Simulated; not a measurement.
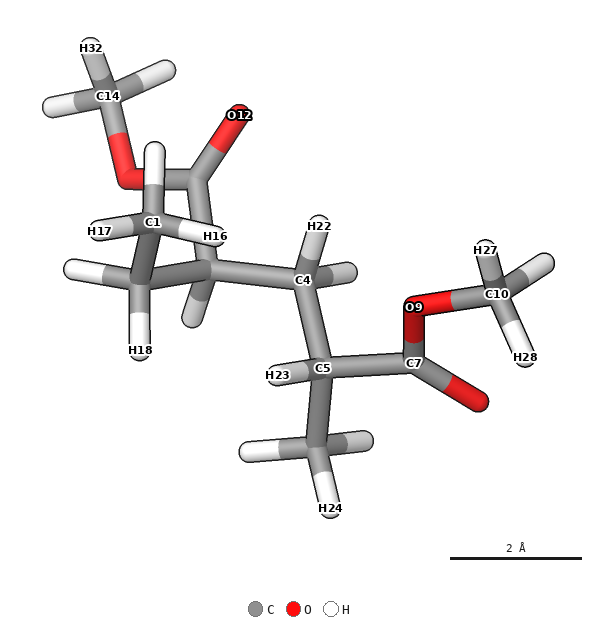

The starting structure (stick view, seen at a tilt; atoms are numbered from 1 in the order of the input).

**Molecular dynamics, with input and output: C10H18O4 (part 1 of 2)**

System: C10H18O4, SMILES CCC(CC(C)C(=O)OC)C(=O)OC.
Method: RKS revPBE/6-31G*.

The geometry comes from this level: PBE-D4/def2-SVP. Figures and captions count atoms from 1; the log counts them from 0 in places.

### Input file
```yaml
crystal:
  periodic: [false, false, false]
  atoms:
    - {symbol: C, position_ang: [-0.814184, -2.049717, 1.052137]}
    - {symbol: C, position_ang: [-1.029755, -1.644070, -0.407636]}
    - {symbol: C, position_ang: [-1.024036, -0.112798, -0.663229]}
    - {symbol: C, position_ang: [0.238271, 0.602977, -0.159805]}
    - {symbol: C, position_ang: [1.566927, 0.049649, -0.722849]}
    - {symbol: C, position_ang: [1.731068, 0.267079, -2.226997]}
    - {symbol: C, position_ang: [2.721509, 0.682047, 0.042815]}
    - {symbol: O, position_ang: [3.512376, 1.496383, -0.393305]}
    - {symbol: O, position_ang: [2.753667, 0.225889, 1.324383]}
    - {symbol: C, position_ang: [3.768143, 0.797367, 2.156720]}
    - {symbol: C, position_ang: [-2.253257, 0.498856, -0.005563]}
    - {symbol: O, position_ang: [-2.281042, 1.063724, 1.072615]}
    - {symbol: O, position_ang: [-3.361393, 0.294415, -0.765071]}
    - {symbol: C, position_ang: [-4.587557, 0.767285, -0.195175]}
    - {symbol: H, position_ang: [-1.562018, -1.580831, 1.723444]}
    - {symbol: H, position_ang: [0.187558, -1.750759, 1.422100]}
    - {symbol: H, position_ang: [-0.896313, -3.148639, 1.169697]}
    - {symbol: H, position_ang: [-0.249537, -2.107821, -1.048835]}
    - {symbol: H, position_ang: [-1.996386, -2.044936, -0.778199]}
    - {symbol: H, position_ang: [-1.146334, 0.036350, -1.756365]}
    - {symbol: H, position_ang: [0.166665, 1.682802, -0.411009]}
    - {symbol: H, position_ang: [0.252736, 0.552855, 0.946332]}
    - {symbol: H, position_ang: [1.612807, -1.036317, -0.490157]}
    - {symbol: H, position_ang: [2.691429, -0.147818, -2.590040]}
    - {symbol: H, position_ang: [1.729813, 1.349359, -2.465753]}
    - {symbol: H, position_ang: [0.912335, -0.218037, -2.794083]}
    - {symbol: H, position_ang: [3.693500, 0.281059, 3.130183]}
    - {symbol: H, position_ang: [4.773965, 0.649983, 1.714089]}
    - {symbol: H, position_ang: [3.605750, 1.886879, 2.287210]}
    - {symbol: H, position_ang: [-5.376996, 0.547371, -0.935909]}
    - {symbol: H, position_ang: [-4.536498, 1.856654, 0.004720]}
    - {symbol: H, position_ang: [-4.803196, 0.252761, 0.763537]}
basis:
  gaussian: {orbitals: "6-31G*"}
hamiltonian: {xc: {name: revPBE}}
md: {timestep: 0.5 fs, n_steps: 12, ensemble: nvt_nose_hoover, temperature: 300, initial_velocities: maxwell_boltzmann, seed: 420}
scf: {omitted_lower_state_checks: [starts]}
```

Launched with:
```bash
dft run in.yaml --threads 6 --pin off --events-out ev --progress --plain --max-ram 7833MiB
```

### Output
```
Functional definition: revPBE
  name "revPBE"
  cite "Zhang & Yang, Phys. Rev. Lett. 80, 890 (1998) doi:10.1103/PhysRevLett.80.890"
  cite "Perdew, Burke & Ernzerhof, Phys. Rev. Lett. 77, 3865 (1996) doi:10.1103/PhysRevLett.77.3865"
  parameter kappa = 1.245
  parameter beta = 0.06672455060314922
  exchange = pbe_x(kappa = kappa, mu = beta*pi^2/3)
  correlation = pbe_c(beta = beta)
these checks for a lower state are left out or cut short: starts
2994 factors; their error is unknown
mean field evaluation 1: about -18825.5608 eV, gradient 1.0e2 eV
mean field evaluation 2: about -18789.0849 eV, gradient 1.7e2 eV
mean field evaluation 4: about -18846.6529 eV, gradient 1.3e1 eV
mean field evaluation 8: about -18846.9601 eV, gradient 5.7e-1 eV
mean field evaluation 16: about -18846.7409 eV, gradient 1.7e-2 eV
mean field -18846.74086914 eV, -692.6049521611 hartree, gradient 5.1e-5 eV, S^2 0.000000; 0 other end points of the search recorded, 0 dependent functions left out
the calculation of the forces begins
reference -18846.74091471 eV, -692.6049538358 hartree; 55, 55 occupied and 191, 191 virtual orbitals, 2994 factors
md step     0: t =     0.00 fs  T =   300.0 K  F+E_penalty+E_count = -18846.74086914 eV  E_kin = 1.163340 eV  conserved = -18845.57752915 eV  (34 SCF iters)
these checks for a lower state are left out or cut short: starts, cluster_reference, orbital_swaps, neighbouring_geometries, increment
2994 factors; their error is unknown
mean field -18846.71877634 eV, -692.6041402659 hartree, gradient 2.1e-5 eV, S^2 0.000000; 0 other end points of the search recorded, 0 dependent functions left out
[... from here on the field's lines of each further geometry are left out, up to the last ...]
md step     1: t =     0.50 fs  T =   294.4 K  F+E_penalty+E_count = -18846.71877634 eV  E_kin = 1.141637 eV  conserved = -18845.57713988 eV  (34 SCF iters)
md step     2: t =     1.00 fs  T =   275.5 K  F+E_penalty+E_count = -18846.64417305 eV  E_kin = 1.068193 eV  conserved = -18845.57598192 eV  (34 SCF iters)
md step     3: t =     1.50 fs  T =   247.8 K  F+E_penalty+E_count = -18846.53540780 eV  E_kin = 0.961082 eV  conserved = -18845.57433324 eV  (35 SCF iters)
md step     4: t =     2.00 fs  T =   218.1 K  F+E_penalty+E_count = -18846.41848075 eV  E_kin = 0.845851 eV  conserved = -18845.57264942 eV  (35 SCF iters)
md step     5: t =     2.50 fs  T =   193.0 K  F+E_penalty+E_count = -18846.31979707 eV  E_kin = 0.748382 eV  conserved = -18845.57145756 eV  (35 SCF iters)
md step     6: t =     3.00 fs  T =   177.1 K  F+E_penalty+E_count = -18846.25798071 eV  E_kin = 0.686912 eV  conserved = -18845.57114360 eV  (35 SCF iters)
md step     7: t =     3.50 fs  T =   171.8 K  F+E_penalty+E_count = -18846.23797782 eV  E_kin = 0.666341 eV  conserved = -18845.57175554 eV  (35 SCF iters)
md step     8: t =     4.00 fs  T =   174.7 K  F+E_penalty+E_count = -18846.25029616 eV  E_kin = 0.677484 eV  conserved = -18845.57298998 eV  (35 SCF iters)
md step     9: t =     4.50 fs  T =   180.9 K  F+E_penalty+E_count = -18846.27562268 eV  E_kin = 0.701513 eV  conserved = -18845.57436168 eV  (36 SCF iters)
md step    10: t =     5.00 fs  T =   185.0 K  F+E_penalty+E_count = -18846.29233349 eV  E_kin = 0.717257 eV  conserved = -18845.57541919 eV  (35 SCF iters)
md step    11: t =     5.50 fs  T =   182.6 K  F+E_penalty+E_count = -18846.28364479 eV  E_kin = 0.708218 eV  conserved = -18845.57587388 eV  (36 SCF iters)
the calculation of the forces begins
reference -18846.24240462 eV, -692.5866339277 hartree; 55, 55 occupied and 191, 191 virtual orbitals, 2994 factors
these checks for a lower state are left out or cut short: starts
2994 factors; their error is unknown
mean field -18846.24235882 eV, -692.5866322449 hartree, gradient 1.1e-5 eV, S^2 0.000000; 0 other end points of the search recorded, 0 dependent functions left out
the calculation of the forces begins
reference -18846.24240462 eV, -692.5866339277 hartree; 55, 55 occupied and 191, 191 virtual orbitals, 2994 factors
md step    12: t =     6.00 fs  T =   172.1 K  F+E_penalty+E_count = -18846.24235882 eV  E_kin = 0.667307 eV  conserved = -18845.57561339 eV  (37 SCF iters)
```

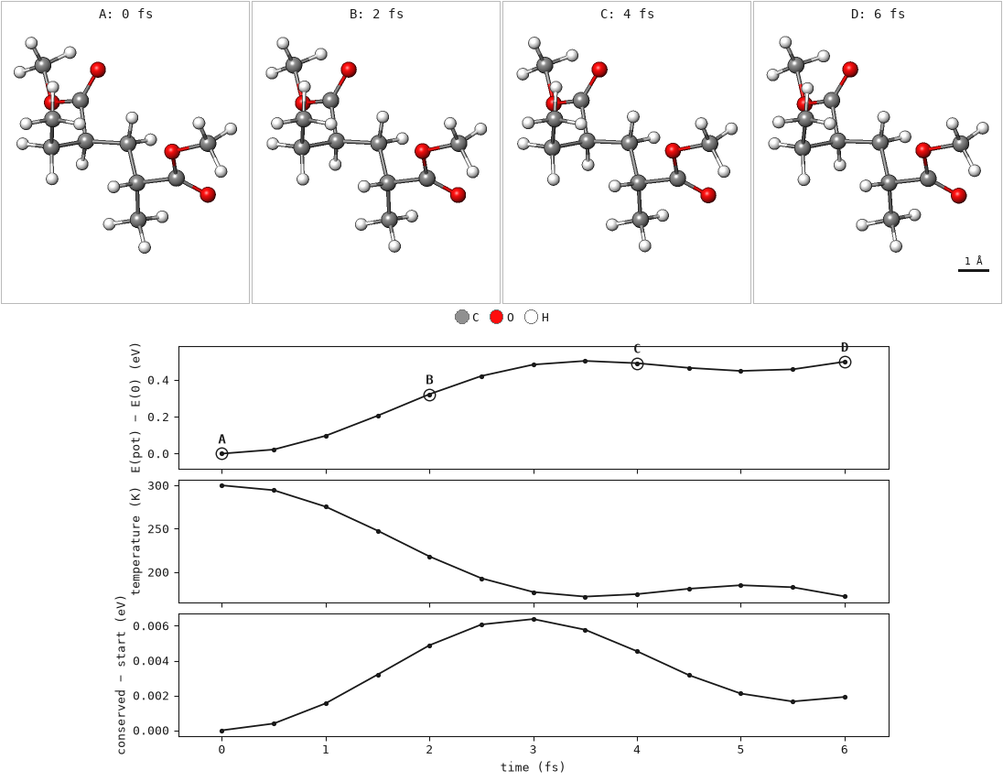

Frames of the molecular dynamics (ball-and-stick, seen at a tilt) above the curves, on which the letters mark them. The trajectory kept here has 13 frames over 6 fs. The temperature starts at 300 K, ranges from 172 to 300 K and averages 178 K over the second half. The potential energy ends 0.499 eV above its first value. The conserved quantity stays within 0.0064 eV. After an unweighted best fit of the last frame on the first, the root-mean-square displacement is 0.07 Å, and H20 has moved furthest (0.17 Å).

```
Total energy: -18846.24240462 eV, -692.5866339277 hartree
Atom 0 at    -0.790210    -2.035709     1.071898 Å, force    -0.138128    -0.736617    -0.525780 eV/Å
Atom 1 at    -1.037167    -1.678463    -0.425306 Å, force     0.845573     1.014254     0.098250 eV/Å
Atom 2 at    -1.026592    -0.111927    -0.660798 Å, force     0.440799     0.400133    -0.099915 eV/Å
Atom 3 at     0.217692     0.615879    -0.127262 Å, force     0.765688    -0.218352     0.470692 eV/Å
Atom 4 at     1.563349     0.043286    -0.719737 Å, force    -0.852468     0.546191     0.178100 eV/Å
Atom 5 at     1.730805     0.311030    -2.222235 Å, force    -0.388413    -0.472612    -0.378721 eV/Å
Atom 6 at     2.710000     0.676167     0.023693 Å, force    -0.747721    -0.947690     1.178934 eV/Å
Atom 7 at     3.487246     1.473320    -0.441022 Å, force     1.019454     0.814472    -0.019080 eV/Å
Atom 8 at     2.710152     0.210357     1.355306 Å, force     1.179744     0.675299    -0.651459 eV/Å
Atom 9 at     3.789230     0.809151     2.153489 Å, force    -0.950978     0.335047     0.550628 eV/Å
Atom 10 at    -2.276136     0.476018    -0.007202 Å, force     1.993641     0.791045     0.737195 eV/Å
Atom 11 at    -2.279102     1.064385     1.085273 Å, force    -0.447162    -0.515932    -0.642795 eV/Å
Atom 12 at    -3.320146     0.295237    -0.803829 Å, force    -1.419471    -0.217170     0.387964 eV/Å
Atom 13 at    -4.557837     0.776835    -0.173748 Å, force    -0.291109     0.033422    -1.578623 eV/Å
Atom 14 at    -1.533832    -1.481852     1.655136 Å, force    -0.005862    -0.103039     0.470308 eV/Å
Atom 15 at     0.218096    -1.872135     1.495594 Å, force    -0.028611     0.571004    -0.413929 eV/Å
Atom 16 at    -0.915950    -3.124243     1.217933 Å, force    -0.429934    -0.001913     0.009831 eV/Å
Atom 17 at    -0.277699    -2.090104    -1.106490 Å, force     0.119844    -0.329435     0.076621 eV/Å
Atom 18 at    -2.008528    -2.047310    -0.778735 Å, force    -0.167816    -0.196442     0.113785 eV/Å
Atom 19 at    -0.997993     0.153985    -1.736203 Å, force    -0.732972    -0.550284    -0.079240 eV/Å
Atom 20 at     0.213815     1.714816    -0.267608 Å, force    -0.369091    -0.096673    -0.509549 eV/Å
Atom 21 at     0.225951     0.541565     0.960043 Å, force     0.179262    -0.283994     0.430386 eV/Å
Atom 22 at     1.587807    -1.022590    -0.468567 Å, force     0.044683    -0.342109    -0.201092 eV/Å
Atom 23 at     2.671944    -0.174364    -2.548568 Å, force     0.064821     0.625958    -0.162629 eV/Å
Atom 24 at     1.664774     1.407674    -2.450594 Å, force     0.411347    -0.687295     0.059706 eV/Å
Atom 25 at     0.943744    -0.205926    -2.813515 Å, force    -0.007225     0.175925     0.189448 eV/Å
Atom 26 at     3.729833     0.305287     3.126657 Å, force    -0.052453    -0.093932     0.079848 eV/Å
Atom 27 at     4.796049     0.686695     1.751702 Å, force     0.150350    -0.156162    -0.509414 eV/Å
Atom 28 at     3.580849     1.891898     2.304288 Å, force     0.143051    -0.267881    -0.119551 eV/Å
Atom 29 at    -5.283146     0.513512    -0.979645 Å, force    -0.142636     0.195317     0.739988 eV/Å
Atom 30 at    -4.451159     1.868373    -0.094140 Å, force    -0.314076     0.027287     0.304589 eV/Å
Atom 31 at    -4.772770     0.303583     0.799580 Å, force     0.127868     0.012177    -0.184493 eV/Å
Dipole moment:    -0.350225    -0.334010    -0.038981 e Å
Checks for a lower state left out: starts
```

### Trajectory as extended XYZ (Å, eV, eV/Å), 7 of the 13 frames kept, from step=0 to step=12
```
32
Properties=species:S:1:pos:R:3:forces:R:3 step=0 time_fs=0.0 energy=-18846.74087 temperature=300.0
C    -0.8142   -2.0497    1.0521    0.0538  -0.1485   0.4321
C    -1.0298   -1.6441   -0.4076   -0.0634  -0.3215  -0.3459
C    -1.0240   -0.1128   -0.6632   -0.0686   0.0210  -0.4109
C     0.2383    0.6030   -0.1598   -0.0300   0.3683   0.3195
C     1.5669    0.0496   -0.7228    0.0057  -0.4091   0.0970
C     1.7311    0.2671   -2.2270    0.0816   0.0966  -0.4367
C     2.7215    0.6820    0.0428   -0.1420  -0.1039  -0.0267
O     3.5124    1.4964   -0.3933    0.4870   0.5318  -0.3319
O     2.7537    0.2259    1.3244   -0.3317  -0.4404   0.2928
C     3.7681    0.7974    2.1567    0.4993   0.3193   0.3041
C    -2.2533    0.4989   -0.0056    0.1290  -0.0687  -0.1351
O    -2.2810    1.0637    1.0726    0.0060   0.3731   0.6896
O    -3.3614    0.2944   -0.7651   -0.1044  -0.2509  -0.5726
C    -4.5876    0.7673   -0.1952   -0.5178   0.2532   0.3327
H    -1.5620   -1.5808    1.7234    0.0970  -0.0859  -0.0968
H     0.1876   -1.7508    1.4221   -0.1483  -0.0710  -0.0489
H    -0.8963   -3.1486    1.1697    0.0045   0.1244  -0.0199
H    -0.2495   -2.1078   -1.0488   -0.1124   0.0437   0.1004
H    -1.9964   -2.0449   -0.7782    0.1264   0.0264   0.0662
H    -1.1463    0.0364   -1.7564    0.0425  -0.0269   0.1294
H     0.1667    1.6828   -0.4110    0.0055  -0.1224   0.0168
H     0.2527    0.5529    0.9463    0.0038   0.0238  -0.1897
H     1.6128   -1.0363   -0.4902   -0.0034   0.1391  -0.0727
H     2.6914   -0.1478   -2.5900   -0.1276   0.0484   0.0377
H     1.7298    1.3494   -2.4658   -0.0080  -0.1652   0.0119
H     0.9123   -0.2180   -2.7941    0.1276   0.0617   0.0687
H     3.6935    0.2811    3.1302   -0.0120   0.0581  -0.1548
H     4.7740    0.6500    1.7141   -0.1597  -0.0041   0.0903
H     3.6058    1.8869    2.2872    0.0099  -0.1784  -0.0057
H    -5.3770    0.5474   -0.9359    0.1494   0.0168   0.0914
H    -4.5365    1.8567    0.0047   -0.0206  -0.1708  -0.0616
H    -4.8032    0.2528    0.7635    0.0209   0.0620  -0.1707
```

Time and hardware: the run behind this (32 atoms in its input) took 2.1 min of wall time on 6 threads of Intel Xeon at 2.5 GHz. The host was shared, so the time is rough. The program was a development build.
